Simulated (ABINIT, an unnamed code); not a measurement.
Two runs on CO2 (Cmce).

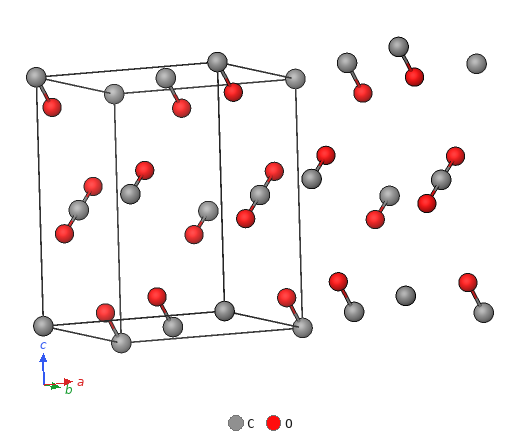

The structure (carbon grey, oxygen red). Bonds to atoms that aren't drawn are left out. 2×1×1 conventional cells are drawn. Some periodic images of atoms are drawn too.

```xyz
6
Lattice="2.6359 -2.3874 0.0000 2.6359 2.3874 0.0000 0.0000 0.0000 6.5872" Properties=species:S:1:pos:R:3 pbc="T T T"
C     0.0000    0.0000    0.0000
C     2.6359    0.0000    3.2936
O     2.6359   -1.4635    5.8747
O     2.6359    1.4635    0.7124
O     2.6359   -0.9239    2.5811
O     2.6359    0.9239    4.0060
```

The cell and positions are those that the Materials Project relaxed with its own functionals (PBE, PBE+U or r2SCAN), kept fixed.

The first (ABINIT, G0W0 on PBEsol, norm-conserving files, 4×4×2 mesh, 171 bands, screening to 141.5 eV, Godby-Needs plasmon pole) moved the gap on the mesh from 6.58 eV to 10.20 eV.

**Question.** What gap does the second give (ABINIT, G0W0 on PBEsol, norm-conserving files, 4×4×2 mesh, 171 bands, screening to 141.5 eV, contour deformation)?

10.22 eV, that is +0.02 eV from the first. These two treatments agree here; that need not hold for other pole counts or grids.

In the G0W0 run levels were corrected at 2 k points alone, so a gap called «on the mesh» is the least over those, and an edge elsewhere would be missed.

The 4×4×2 mesh is coarse for this cell, which bears on the long-range parts of exchange and screening.

Measured cost of this study's runs, whether or not they are used above (ABINIT, PBEsol, CO2, 6 atoms, cutoff 37 Ha), all on 8 MPI ranks of Arm Neoverse N1, shared host:

| run | k-mesh | bands | screening cutoff | frequencies | wall time |
| --- | --- | --- | --- | --- | --- |
| SCF | 6×6×4 | – | – | – | 63 s |
| states at fixed density | 4×4×2 | 435 | – | – | 15 min |
| screening | 4×4×2 | 171 | 5.2 Ha | plasmon pole | 4.5 min |
| G0W0 self-energy | 4×4×2 | 171 | 5.2 Ha | plasmon pole | 29 s |
| screening | 4×4×2 | 171 | 5.2 Ha | – | 7.6 min |
| G0W0 self-energy | 4×4×2 | 171 | 5.2 Ha | contour deformation | 35 s |

Each time is that of one step. Some steps read the files of earlier runs, which need not all be listed here.

[Paths, hosts, dates, memory and timing lines, banners, echoed tables and standing remarks are left out of the program output.]

[Logs are printed without paths, hosts, clocks, repeated set-up lines and the standing remarks that a program may print on its own settings, such as how far it seeks lower states.]

[Runs of the session that timed out or met a known fault of the program may be left out.]

[Hosts, paths, dates, database ids (printed as entryN), source tags and the programs' standing remarks are cut or masked in the printed files.]

[G0W0 gaps are taken among the corrected bands and points alone; a level outside them can change the order at an edge.]

[Where the unnamed code stands beside ABINIT at settings called matched, ABINIT's density can come from a denser mesh and the files from another edition; pairs whose starting gaps differed by over 0.03 eV were left out, so agreement reads better than it is.]
